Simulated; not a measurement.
## Run report: NbAs₂, single-point calculation

NbAs₂ (C2/m, 6 atoms in the cell), computed with DFT, r2SCAN, plane waves, PAW, no spin polarisation.

The structure derives from an entry of the Crystallography Open Database. Figures and captions count atoms from 1; the log counts them from 0 in places.

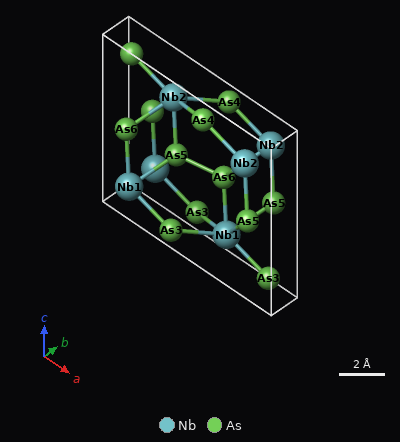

*The structure as given in the input (ball-and-stick view of the cell 2 times as large as that of the calculation, set on its symmetry axes, seen slightly off an axis; atoms are numbered from 1 in the order of the input).*

The input
```yaml
crystal:
  lattice:
    - [4.687185079, -1.707940174, -0.0083246132]
    - [4.687185079, 1.707940174, -0.0083246132]
    - [-3.8456082827, 0.0, 6.8331146564]
  atoms:
    - { symbol: Nb, position: [0.1573211438, 0.1573211438, 0.1965332731] }
    - { symbol: Nb, position: [0.8426788562, 0.8426788562, 0.8034667269] }
    - { symbol: As, position: [0.4051778097, 0.4051778097, 0.1050514566] }
    - { symbol: As, position: [0.5948221903, 0.5948221903, 0.8949485434] }
    - { symbol: As, position: [0.8594070137, 0.8594070137, 0.4713876457] }
    - { symbol: As, position: [0.1405929863, 0.1405929863, 0.5286123543] }
kpoints:
  mp_grid: { grid: [12, 12, 6] }
hamiltonian:
  xc: r2scan
scf:
  occupations: { method: gaussian, width: 0.025 }
output:
  forces: true
  eigenvalues: true
  stress: true
accuracy: low
```

Run on 1 thread of Intel Xeon @ 2.50GHz (Skylake/Cascade Lake), 64 GiB of memory available, shared host.

Command:
```bash
dft run input.yaml --threads 1 --pin off --max-ram 2560MiB --backend cpu --events-out ev --progress --plain --runs-dir out
```

Log
```
settings of this run that can trade accuracy for cost: accuracy: low. Do not mix this run's numbers with those of runs without the same settings; the input reference describes each key
Engine: dft, x86_64-unknown-linux-gnu
Pseudopotentials: kind: paw
Pseudopotential: Nb, paw, valence charge 13, recommended cutoff 500 eV (meta_gga), Nb.paw
Pseudopotential: As, paw, valence charge 15, recommended cutoff 500 eV (meta_gga), As.paw
Functional definition: r2SCAN
  parameter k0 = 0.174
  parameter k1 = 0.065
  parameter a1 = 4.9479
  exchange = r2scan_x(k0 = k0, k1 = k1, a1 = a1)
  correlation = r2scan_c
Crystal: 6 atoms, lattice volume = 109.295 Å³
Basis set: ecut = 500 eV, 2755 PW (Γ), exchange–correlation on 120×120×180 points (27 copies of the dense FFT grid, shifted against one another)
Bands: 52, of which v1, the nominal top of the filled ones, is band 43 counted from 1 (42 counted from 0)
Symmetry: 4 space group operations
Space group: C2/m (ITA 12), of the structure as read, at distance tolerance 4.8e-5 Å
k-points: 242 of 864
Non-local potential: Nb, projectors of the file, l = 0: 3, l = 1: 2, l = 2: 2, l = 3: 1
Non-local potential: As, projectors of the file, l = 0: 2, l = 1: 2, l = 2: 3, l = 3: 1
PAW form: soft (Blöchl's): semilocal exchange-correlation on the pseudo side does not see the compensation charge
PAW frozen core: Nb, regenerated for the run's functional (the file was generated under x = pbe(κ = 0.804, μ = 0.2195149727645171), c = pbe(β = 0.06672455060314922))
PAW frozen core: As, regenerated for the run's functional (the file was generated under x = pbe(κ = 0.804, μ = 0.2195149727645171), c = pbe(β = 0.06672455060314922))
PAW one-centre angular grid: Nb, 590 points (default); XC on 160 Gauss nodes
PAW one-centre angular grid: As, 590 points (default); XC on 160 Gauss nodes
Initial density: superposition of atomic densities (neutral atoms: chi_scale 0, normalization atom), corrected by the library's trained network
Initial wavefunctions: pseudopotential atomic-orbital guess
Functional: x = r2scan, c = r2scan; τ floored in thin density (d = 2e-4 eV/Å³)
SCF iter   1: F=—  HF=-28589.195353 eV  |F-HF|=—  |Δ(HF+E_count)|=         —  Δρ=1.23e-2  dr2=3.05e-1  dr2_τ=4.26e-2  ethr=1.77e-3  ⟨swp⟩=6.3  Hψ=43126  notcnv=0  defer=16
preconditioner: auto → Kerker (q_TF=auto, 2.621 Å⁻¹)  [metal: Δε(μ)=0.005 eV  Ē_g=8.169 eV  σ=0.025 eV  W_gap=0.10  n_scr=30 (ndim 8)  ℏωp=19.5 eV  f_vac=0.000  D(μ)=0.67/eV (n_scr^D=2)]
SCF iter   2: F=—  HF=-28589.222188 eV  |F-HF|=—  |Δ(HF+E_count)|=   2.68e-2  Δρ=5.05e-3  dr2=2.24e-2  dr2_τ=7.01e-3  ethr=3.54e-4  ⟨swp⟩=2.5  Hψ=21220  notcnv=0  defer=739
SCF iter   3: F=—  HF=-28589.228202 eV  |F-HF|=—  |Δ(HF+E_count)|=   6.01e-3  Δρ=2.58e-3  dr2=4.76e-3  dr2_τ=1.77e-4  ethr=2.60e-5  ⟨swp⟩=2.7  Hψ=19682  notcnv=0  defer=739
SCF iter   4: F=—  HF=-28589.230504 eV  |F-HF|=—  |Δ(HF+E_count)|=   2.30e-3  Δρ=7.28e-4  dr2=5.63e-4  dr2_τ=2.49e-5  ethr=5.53e-6  ⟨swp⟩=2.0  Hψ=16587  notcnv=0  defer=497
automatic band count: iteration 4 solves 51 bands in place of 52: the levels show a gap, and the empty bands left out lie too high to hold charge; the band table lists the bands solved (type scf.n_extra_bands for more)
SCF iter   5: F=—  HF=-28589.230689 eV  |F-HF|=—  |Δ(HF+E_count)|=   1.85e-4  Δρ=2.11e-4  dr2=5.71e-5  dr2_τ=1.70e-6  ethr=6.54e-7  ⟨swp⟩=2.0  Hψ=18188  notcnv=0  defer=497
SCF iter   6: F=—  HF=-28589.230699 eV  |F-HF|=—  |Δ(HF+E_count)|=   1.06e-5  Δρ=5.55e-5  dr2=4.18e-6  dr2_τ=1.61e-7  ethr=6.63e-8  ⟨swp⟩=2.0  Hψ=15481  notcnv=0  defer=497
SCF iter   7: F=—  HF=-28589.230702 eV  |F-HF|=—  |Δ(HF+E_count)|=   2.14e-6  Δρ=1.20e-5  dr2=2.80e-7  dr2_τ=5.38e-9  ethr=4.86e-9  ⟨swp⟩=2.0  Hψ=16749  notcnv=0  defer=497
SCF iter   8: F=-28589.230702 eV  HF=-28589.230702 eV  |F-HF|=3.76e-8  |Δ(HF+E_count)|=   8.69e-8  Δρ=4.23e-6  dr2=2.37e-8  dr2_τ=9.66e-10  ethr=1.16e-10  ⟨swp⟩=8.7  Hψ=43694  notcnv=0
SCF 1 converged in 8 iterations: F = -28589.230702 eV  dr2 = 2.37e-8
  greatest PAW one-centre occupation: 1.000 electrons in one spin orbital (limit 2), on the Nb atom at site 1 (counted from 0), in its partial waves of l = 0
SCF converged after 8 iterations
Free energy (F): -28589.230702 eV
Harris-Foulkes:  -28589.230702 eV  (|F-HF|=3.76e-8)
Internal energy: -28589.230561 eV  (E = F + TS)
E sigma→0 (E₀):  -28589.230631 eV
Entropy (-TS):   -0.000140 eV (-0.023 meV/atom)
Fermi energy:    14.340652 eV
--- Per-component energies (eV) ---
  E_band       = -981.976590
  E_kinetic    = 1202.168474
  E_local      = -7433.444060  (includes V_loc(G=0)·N_el)
  E_nonlocal   = -2441.511630
  E_hartree    = 3897.662535
  E_xc         = -638.920952
  E_vxc        = -814.055549  (∫ρ·V_xc dr)
  E_paw        = -13572.133031  (= ΣΔE_a)
  E_vpaw       = 662.607941  (= ΣTr[D̂ρ^β])
  E_aug_tail   = -0.000015  (compensation charges beyond the density's cutoff)
  E_vtau       = 46.934299  (kinetic-family band-sum trace: ∫τ·v_τ [+ j·A + Jᵃ·Aᵃ] dr)
  E_ewald      = -9596.837391
  E_core_change = -6.214492  (= ΣΔE_core)
  E_smearing   = -0.000140  (= −TS)
  E_closure    = -0.000000  (closes the sum)
  Σ components = -28589.230702   (vs F -28589.230702, Δ=0.00e0)
--- Forces (eV/Å), atoms counted from 1 ---
  atom   1  Nb    -0.00071688     0.00000000     0.00285971
  atom   2  Nb     0.00071688     0.00000000    -0.00285971
  atom   3  As     0.00070455     0.00000000    -0.00023045
  atom   4  As    -0.00070455     0.00000000     0.00023045
  atom   5  As     0.00501558     0.00000000    -0.00418920
  atom   6  As    -0.00501558     0.00000000     0.00418920
  max |Σ_I F_I| component: 8.67e-19 eV/Å
--- Stress (GPa, compression-positive) ---
        0.017046       0.000000      -0.007779
        0.000000       0.017420       0.000000
       -0.007780       0.000000      -0.006122
  P = ⅓ Tr σ = 0.0094 GPa (0.094 kbar)
--- Band table (eV; the first three rows and the last of 242) ---
  k-point 0: bands = ["-42.5306", "-42.5006", "-22.0617", "-21.9974", "-21.9925", "-21.9762", "-21.9455", "-21.9112", "-21.8964", "-21.8964", "-21.8894", "-21.8656", "-21.7184", "-21.7051", "-21.7015", "-21.6974", "-21.6878", "-21.6759", "-21.6751", "-21.6742", "-21.6670", "-21.6519", "-18.0543", "-17.9225", "-17.8939", "-17.8223", "-17.7923", "-17.7205", "0.0070", "1.9241", "3.8693", "5.4957", "8.1856", "9.0925", "9.4787", "11.5948", "12.2555", "12.4052", "12.4522", "12.5311", "13.2059", "13.3524", "14.0555", "15.1950", "15.6974", "16.2304", "17.2670", "17.5452", "17.9609", "18.2295", "19.1347"]
  k-point 1: bands = ["-42.5305", "-42.5007", "-22.0617", "-21.9974", "-21.9925", "-21.9763", "-21.9455", "-21.9112", "-21.8965", "-21.8964", "-21.8894", "-21.8656", "-21.7183", "-21.7051", "-21.7015", "-21.6974", "-21.6878", "-21.6759", "-21.6751", "-21.6742", "-21.6670", "-21.6520", "-18.0497", "-17.9251", "-17.8929", "-17.8230", "-17.7916", "-17.7237", "0.0832", "1.7407", "3.9578", "5.5022", "8.2606", "9.2447", "9.4617", "11.6494", "11.9076", "12.1530", "12.5914", "12.6468", "13.3293", "13.3552", "13.8305", "15.3319", "15.8484", "15.9530", "17.2547", "17.4251", "18.0128", "18.2586", "19.1301"]
  k-point 2: bands = ["-42.5303", "-42.5009", "-22.0617", "-21.9974", "-21.9925", "-21.9764", "-21.9455", "-21.9112", "-21.8965", "-21.8964", "-21.8894", "-21.8655", "-21.7183", "-21.7051", "-21.7015", "-21.6974", "-21.6878", "-21.6759", "-21.6751", "-21.6742", "-21.6669", "-21.6520", "-18.0396", "-17.9307", "-17.8911", "-17.8244", "-17.7903", "-17.7302", "0.2871", "1.3569", "4.0969", "5.5120", "8.5005", "9.2854", "9.7039", "11.1930", "11.8536", "12.0990", "12.5641", "12.5704", "13.2495", "13.5962", "13.6775", "14.9356", "16.1146", "16.2282", "17.0985", "17.2267", "17.8343", "18.2691", "19.2050"]
  k-point 241: bands = ["-42.5301", "-42.5007", "-22.0706", "-22.0349", "-21.9651", "-21.9540", "-21.9342", "-21.9272", "-21.9010", "-21.8924", "-21.8782", "-21.8738", "-21.7147", "-21.7075", "-21.7013", "-21.6987", "-21.6858", "-21.6795", "-21.6765", "-21.6759", "-21.6617", "-21.6510", "-18.0522", "-17.9481", "-17.8877", "-17.8263", "-17.7928", "-17.7221", "1.7288", "1.7315", "2.9353", "3.2031", "8.5248", "8.7208", "11.8533", "12.2986", "12.3128", "12.4441", "12.6286", "13.3526", "13.5239", "13.6547", "14.3697", "14.9131", "15.6208", "15.8782", "16.3658", "17.4453", "17.4924", "17.5352", "18.2701"]
settings of this run that can trade accuracy for cost: accuracy: low. Do not mix this run's numbers with those of runs without the same settings; the input reference describes each key
```

Summary

```tsv
quantity	value
outcome	converged
space group (tolerance 0.01 Å)	C2/m (12)
electrons treated	86
free energy	−28589.2307 eV
Fermi energy	14.341 eV
gap on the k-point mesh	none (metallic)
pressure	0.01 GPa
largest force (length of the vector)	0.007 eV/Å
wall time	2 min
peak memory	1.4 GiB
```

Notes

Settings chosen away from the usual ones: scf.occupations.width set to 0.025 (from 0.1); accuracy set to low; basis.ecutwfc removed. These settings are looser than, or depart from, a standard set-up, so the numbers are not reference values for this system. The input asks for low accuracy.
